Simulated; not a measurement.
# How the atoms of SnS₂ vibrate

SnS₂ in the hexagonal space group P6₃mc; a = 3.651 Å and c = 12.166 Å. The arrows show how the atoms move in three of the vibrations at the zone centre; half a period later all arrows turn round. Modes computed with PBEsol by linear response (a plane-wave cutoff of 420 eV and 9 × 9 × 2 k-points), at the computed lattice constants.

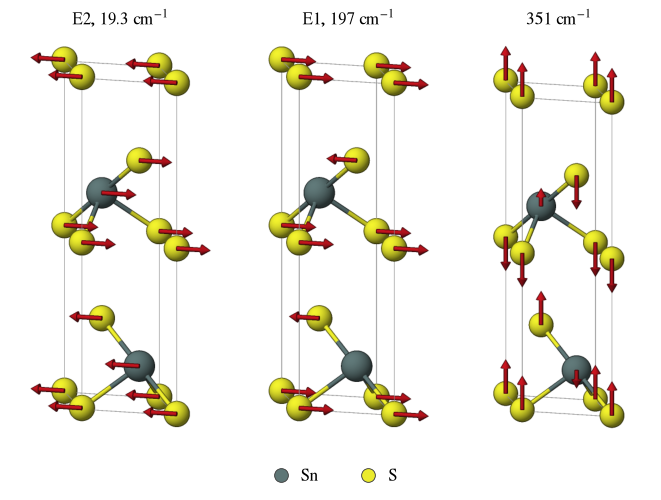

The E2 mode at 19.3 cm⁻¹ is twofold, so the motion can also point elsewhere; in it Sn has 67 % of the kinetic energy. The E1 mode at 197 cm⁻¹ is twofold, so the motion can also point elsewhere; in it S has 100 % of the kinetic energy. The mode at 351 cm⁻¹: S has 65 % of the kinetic energy.

SnS₂ normally takes another structure (P3̄m1). Its layers are held together partly by dispersion forces, which PBEsol leaves out, so spacings and soft modes between them are uncertain.

Measured cost: 31 s on 8 threads of Intel Xeon at 2.70GHz, shared host (DFPT phonons, PBEsol, SnS2, 6 atoms, k-mesh 9×9×2, cutoff 420 eV).
